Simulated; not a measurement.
# Structure of RuP₄

RuP₄, monoclinic, space group P2₁/c (No. 14); a = 4.662 Å, b = 4.658 Å, c = 7.085 Å and β = 99.4°. Cell and atoms were relaxed with PBEsol.

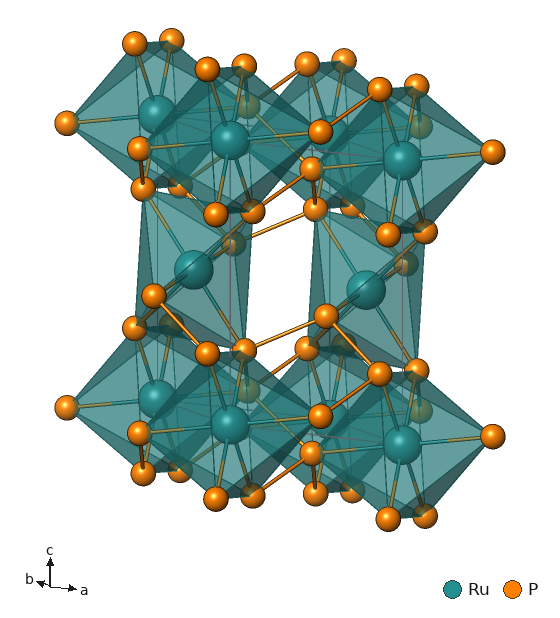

The Ru atoms sit inside the shaded polyhedra. Thin lines mark the conventional cell. Atoms beyond the cell are drawn where they complete the neighbours of those inside.

Each Ru has six P neighbours, 2.35–2.40 Å away, at the corners of a distorted octahedron. The RuP₆ octahedra share corners with one another. The bonds link all atoms into one three-dimensional net.

The conventional cell holds 2 formula units in 151.8 Å³, which makes a density of 4.92 g/cm³. The structure is taken as given: this run doesn't tell whether it is the form that the compound takes at room conditions.

Cost of the run (cell relaxation, PBEsol, P4Ru, 10 atoms, k-mesh 6×6×4, cutoff 420 eV): 50 s of wall time on 2 threads of Arm Neoverse V1, shared host.
